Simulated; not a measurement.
# Counting the atoms in a cell of Al

Al (space group Im3̄m, No. 229); a = 3.213 Å. This is the relaxed structure, by PBEsol.

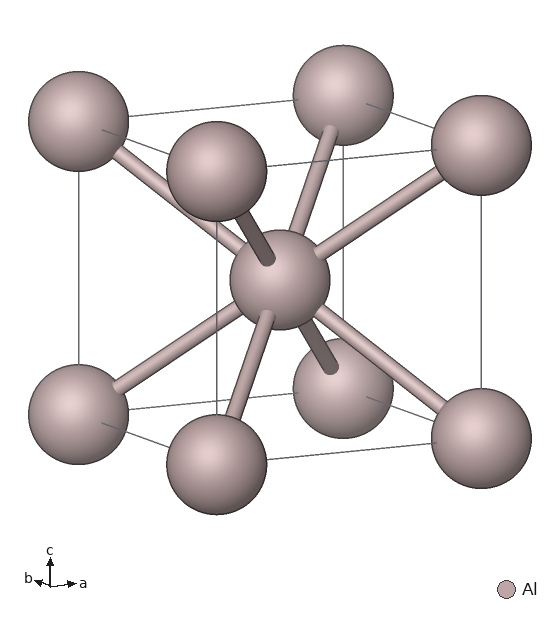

An atom on a face belongs half to this cell, one on an edge a quarter and one at a corner an eighth, since the neighbouring cells share it. That gives:

| element | place | drawn | share of each | atoms |
| --- | --- | --- | --- | --- |
| Al | at a corner | 8 | 1/8 | 1 |
| Al | inside | 1 | 1 | 1 |

So the cell holds 2 Al.

Its volume is 33.16 Å³ and the atoms in it weigh 53.96 u, so the density is 53.96 × 1.6605 / 33.16 = 2.70 g/cm³.

This is not the usual form of Al, which has the space group Fm3̄m.

Cost of the run (cell relaxation, PBEsol, Al, 1 atom, k-mesh 16×16×16, cutoff 420 eV): 1.5 s of wall time on 4 threads of Arm Neoverse V2, shared host.
